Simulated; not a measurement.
# The substitutional impurity Li_Si in SiC (P6_3mc) at charge 0, part 2 of 2

Wanted: the geometry of Li_Si at charge 0 in SiC (P6_3mc), and the states that it brings. We take a cell of 108 host atoms with 1 Si taken out and 1 Li put in.

Plane-wave PAW DFT, r2SCAN; relaxation and single points of a defect supercell.

So far: Starting point; Relaxation, r2SCAN.

## Step 3: Levels and charges at this geometry

Level of this step: plane-wave PAW DFT, r2SCAN; single point of a neutral defect supercell on the structure relaxed with r2SCAN; PAW set soft_1.

The relaxed structure is kept and the sampling changed to a 2×2×2 shifted mesh. This run also reports how far each state near the gap is spread, and the spin density at the nuclei.

The sampling is now a 2×2×2 shifted mesh.

File q0_M1.point/input.yaml:

```yaml
crystal:
  checkpoint: "../q0_M1.relax.run"
  host: checkpoint
basis:
  ecutwfc: 500
  xc_grid: 2
hamiltonian:
  xc: r2scan
  pseudopotentials: { kind: paw, paw: { folder: soft_1 } }
kpoints:
  mp_grid: { grid: [2, 2, 2], shift: [0.5, 0.5, 0.5] }
magnetization:
  spin_polarized: true
  initial_magnetization: 1
  spin_locking: { lock_magnetization: hard }
scf:
  occupations: { method: fermi_dirac, width: 0.01 }
  max_iter: 60
output:
  forces: true
  eigenvalues: true
  charged_corrections:
    epsilon: [7.09, 7.09, 7.35]
    static_epsilon: [10.43, 10.43, 10.95]
    defect_position: [0.666667, 0.666667, 0.499722]
  eigenstates: { localisation: true }
  populations: true
  efg: {}
checkpoint:
  read: "../q0_M1.relax.run"
  write: "../q0_M1.point.run"
  compress: false
  write_wavefunctions: false
  write_every: 100000
```

Run with:

```
$ dft run input.yaml --threads 4 --pin off --max-ram 15073MiB --backend cpu --events-out ev --progress --plain --runs-dir out
```

Numbers of over 12 decimals in the logs are rounded to 6 here.

What it wrote:

```text
[...]
crystal.checkpoint: the structure is that of <dir>, a `relax` run, at its step 7: its result, under r2scan at a charge of 0 e; 108 atoms read, 0 with a starting moment; crystal.structure_sha256 for this input is
[...]
Crystal: 108 atoms, lattice volume = 1116.095 Å³
Basis set: ecut = 500 eV, 28399 PW (Γ), exchange–correlation on 144×144×240 points (8 copies of the dense FFT grid, shifted against one another)
Bands: 324, of which v1, the nominal top of the filled ones, is band 216 counted from 1 (215 counted from 0)
Symmetry: 1 space group operations
[...]
k-points: 4 of 8 (time reversal used)
[...]
Stability of the state it starts from, as read at its close in the collinear treatment: not read, because the mixer in use, unlike msr1, does not test its closes by its own steps (another_mixer); its run was given moments
Starting moments: Σ|m| = 1 μB on 108 of 108 sites; this step starts from the density that it was given
[...]
SCF iter  12: F=-47692.452050 eV  HF=-47692.452050 eV  |F-HF|=3.49e-9  |Δ(HF+E_count)|=   2.76e-8  Δρ=9.63e-7 (↑8.30e-7 ↓9.63e-7)  dr2=3.19e-8  dr2_τ=2.16e-10  dr2_m=1.04e-9  M=1.000 μB ∫|m|=2.959 μB  ethr=2.10e-11  ⟨swp⟩=3.9  Hψ=6000  notcnv=0
SCF 1 converged in 12 iterations: F = -47692.452050 eV  dr2 = 3.19e-8
[...]
this state was not tested for a lower state beside it, because the mixer in use, unlike msr1, does not test its closes by its own steps (another_mixer; see scf.mixing.algorithm and scf.lower_state_search)
SCF converged after 12 iterations
Magnetization: 1.0000 μB (216.0000 up, 215.0000 down)
Absolute magnetization: 2.9648 μB (∫|ρ↑−ρ↓|, with the PAW one-centre terms)
[...]
Per-site moments (μB) at R_I (Å): [(1.9025400760073288e-5, 0.776289), (-0.000243585, 0.775409), (0.000282512, 0.776989), [... 105 left out ...]
Free energy (F): -47692.452050 eV
[...]
Internal energy: -47692.452050 eV  (E = F + TS)
E sigma→0 (E₀):  -47692.452050 eV
Fermi energy:    9.783511 (↑ 9.700351, ↓ 9.783515) eV
[...]
--- Forces (eV/Å), atoms counted from 1 ---
  atom   1  Si     0.04749038    -0.01637108     0.03954566
  atom   2  Si    -0.03121997     0.04108179     0.02117079
  [... 2 atoms left out ...]
  atom   5  Si    -0.18379803     0.10894396    -0.15587587
  [... 23 atoms left out ...]
  atom  29  Si     0.13523674    -0.05650805     0.00342034
  [... 29 atoms left out ...]
  atom  59  C      0.15451364     0.05711959     0.11893096
  [... 5 atoms left out ...]
  atom  65  Si     0.04605582     0.01138671     0.03478069
  [... 5 atoms left out ...]
  atom  71  C     -0.09274860     0.06519266    -0.06154686
  [... 5 atoms left out ...]
  atom  77  Si    -0.05768846    -0.05313426     0.05904150
  [... 21 atoms left out ...]
  atom  99  Si     0.02713163    -0.03344649     0.13592215
  [... 1 atom left out ...]
  atom 101  Li    -0.15464821    -0.02505436    -0.07999532
  [... 2 atoms left out ...]
  atom 104  C      0.02500980     0.00392467    -0.08897185
  [... 2 atoms left out ...]
  atom 107  C      0.15627960    -0.06549308     0.11687846
  [... 1 atom left out ...]
  max |Σ_I F_I| component: 5.66e-2 eV/Å
--- PAW observables at the nuclei: V_zz in 10²¹ V/m², potentials from the cell's mean, atoms counted from 1 ---
  [... 8 lines on atoms farther from the defect left out ...]
  atom   5  Si V_zz =    -1.783985   η = 0.1144   by run symmetry: allowed
            electrostatic potential = -1361.551899 V   contact ρ = 12850.706740 e/Å³   contact ρ_s (e/Å³): all electrons -0.164121, valence -0.155919
  [... 46 lines on atoms farther from the defect left out ...]
  atom  29  Si V_zz =    -1.596051   η = 0.3406   by run symmetry: allowed
[...]
atom  59  C  V_zz =    +3.139956   η = 0.0260   by run symmetry: allowed
[...]
atom  65  Si V_zz =    -1.084068   η = 0.6043   by run symmetry: allowed
[...]
atom  71  C  V_zz =    +2.360086   η = 0.0485   by run symmetry: allowed
[...]
atom  77  Si V_zz =    -1.310380   η = 0.8089   by run symmetry: allowed
[...]
atom  99  Si V_zz =    -1.378055   η = 0.1796   by run symmetry: allowed
[...]
atom 101  Li V_zz =    -0.085356   η = 0.4253   by run symmetry: allowed
[...]
atom 104  C  V_zz =    +2.895767   η = 0.0254   by run symmetry: allowed
[...]
atom 107  C  V_zz =    +1.006188   η = 0.1718   by run symmetry: allowed
[...]
--- Band table (eV; the first three rows and the last of 8) ---
[...]
[... further k-points left out ...]
--- Löwdin populations: 108 sites ---
  site symbol       q [e]    m [muB]
     0     Si      2.9324    -0.0000
     1     Si      2.9314    -0.0004
  [... 2 atoms left out ...]
     4     Si      2.9419    -0.0177
  [... 23 atoms left out ...]
    28     Si      2.9514    -0.0112
  [... 29 atoms left out ...]
    58      C      4.8690    -0.6813
  [... 5 atoms left out ...]
    64     Si      2.9516    -0.0204
  [... 5 atoms left out ...]
    70      C      4.9181     0.5273
  [... 5 atoms left out ...]
    76     Si      2.9476    -0.0261
  [... 21 atoms left out ...]
    98     Si      2.9502    -0.0102
  [... 1 atom left out ...]
   100     Li      2.2844    -0.0110
  [... 2 atoms left out ...]
   103      C      4.8863     0.6450
  [... 2 atoms left out ...]
   106      C      5.0080     0.3261
  [... 1 atom left out ...]
  spilling = 0.010238 (of n_electrons = 431.000000)
```

Wall time 8.9 min (4 threads of Arm Neoverse V1, shared host); peak memory 9.1 GiB; 35 min of CPU time.

The column dr2 measures how far the density is from self-consistency, as an energy; F and HF (Harris–Foulkes) agree once it is small.

Under r2SCAN at a 2×2×2 shifted mesh the largest force component on this structure is 0.19 eV/Å, so it isn't at rest in these settings.

From eigenstates.tsv, first k-point; energies on the run's zero. The participation number counts the atoms that a state is spread over, of 108; bands count from 0.

```tsv
spin	band	energy (eV)	occupation	participation	largest share on	share
down	209	8.592	1.00	74.4	C103	0.03
down	210	8.696	1.00	76.2	C56	0.03
down	211	8.792	1.00	78.8	C67	0.03
down	212	8.809	1.00	71.5	C59	0.03
down	213	8.951	1.00	80.1	C11	0.02
down	214	9.228	1.00	12.3	C107	0.24
down	215	10.028	0.00	10.5	C104	0.20
down	216	10.273	0.00	8.5	C71	0.23
down	217	12.163	0.00	86.5	Si76	0.02
down	218	12.203	0.00	90.5	Si4	0.02
down	219	12.473	0.00	90.5	Si87	0.02
up	210	8.644	1.00	66.7	C56	0.03
up	211	8.720	1.00	75.4	C31	0.03
up	212	8.814	1.00	62.6	C104	0.05
up	213	8.857	1.00	75.7	C106	0.03
up	214	8.986	1.00	33.2	C107	0.13
up	215	9.207	1.00	18.2	C107	0.15
up	216	10.109	0.00	4.5	C59	0.44
up	217	12.152	0.00	85.5	Si64	0.02
up	218	12.183	0.00	91.6	Si4	0.02
up	219	12.473	0.00	90.6	Si75	0.02
up	220	12.490	0.00	81.6	Si15	0.03
```

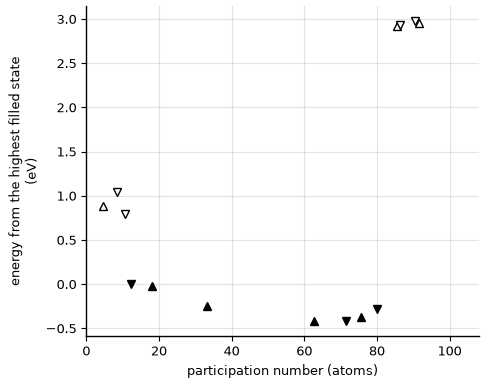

States next to the filling edge at the first k-point: energy against spread. Filled marks are occupied, open marks empty; triangles up and down are the spins.

Under r2SCAN at the first k-point of a 2×2×2 shifted mesh, the highest filled state is spin down, spread over 12 of 108 atoms, and the lowest empty one, 0.80 eV above it, is spin down, spread over 11 of 108 atoms.

Valence electrons by atom (Löwdin), nearest atoms first, with the excess over far atoms of the same element, which can also hold differences between inequivalent host sites (the log counts sites from 0):

```tsv
atom	distance from the centre (Å)	electrons	excess
Li101	0.06	2.284	-
C107	2.02	5.008	0.031
C71	2.06	4.918	-0.059
C104	2.09	4.886	-0.091
C59	2.13	4.869	-0.108
Si29	3.06	2.951	0.009
Si5	3.07	2.942	-0.001
Si99	3.07	2.950	0.008
```

The largest moments in the atoms' spheres: C59 -0.34, C104 0.33, C71 0.27, C107 0.17, C35 0.07, C58 0.03 μB.

From the caveats of place-levels on the r2SCAN run of this state at a 2×2×2 shifted mesh, each cut to its opening words:

- charge 0 (1 μB): flagged: stability check not made

## Step 4: Outcome

```json
{"charge": "0", "total moment": "1.00 μB, locked in the input", "energy over the lowest state of this charge, uncorrected": "0.07 eV", "energy gained in the first finished relaxation of this state as set up": "4.82 eV, from the randomly displaced start", "largest displacement from the ideal sites": "0.24 Å", "neighbours of Li101": "C 2.03, C 2.07, C 2.10, C 2.11, Si 3.03, Si 3.04, Si 3.06, Si 3.06, Si 3.07, Si 3.08, Si 3.10 Å", "move of Li101 off its site": "0.06 Å", "highest filled state at the first k-point": "spin down, spread over 12 of 108 atoms", "lowest empty state at the first k-point": "0.80 eV above it, spin down, spread over 11 of 108 atoms", "largest moment in an atom's sphere": "-0.34 μB on C59; 1 other comes within a tenth of that"}
```

What this shows: At charge 0 the cell relaxes by 4.82 eV from its start (a figure that depends in part on that start) in its first finished relaxation; after the last one (r2SCAN) atoms stand up to 0.24 Å from the ideal sites; at the first k-point the highest filled state is spread over 12 of 108 atoms and the lowest empty one lies 0.80 eV above it. place-levels (r2SCAN) holds charge 0 at 3 μB (lowest) and 1 μB (0.07 eV over the lowest), and puts (+1/0) at -0.02 eV and (0/−1) at 0.80 eV above the valence top, with a gap of 2.37 eV. Another run of this charge, with another spin or start, lies 0.07 eV lower under r2SCAN at a 2×2×2 shifted mesh, a margin that sampling or further relaxation can turn. The energy fell by 4.820 eV from the randomly displaced start; against the sites as typed, C59 ends farthest off, by 0.24 Å, once the mean shift is taken out. Keep in mind: r2SCAN makes the gap too small and tends to spread out bound carriers; force components of up to 0.19 eV/Å remain in a run at the final settings.

[Logs are printed without paths, hosts, clocks, repeated set-up lines and the standing remarks that a program may print on its own settings, such as how far it seeks lower states.]

[Hosts, paths, dates, database ids (printed as entryN), source tags and the programs' standing remarks are cut or masked in the printed files.]

[A defect's name tells the site on which it was built; relaxed atoms can leave that site.]

[For some hosts the program warned that the k-mesh of the response run may be too coarse for force constants and the static dielectric constant; such warnings are not shown here.]
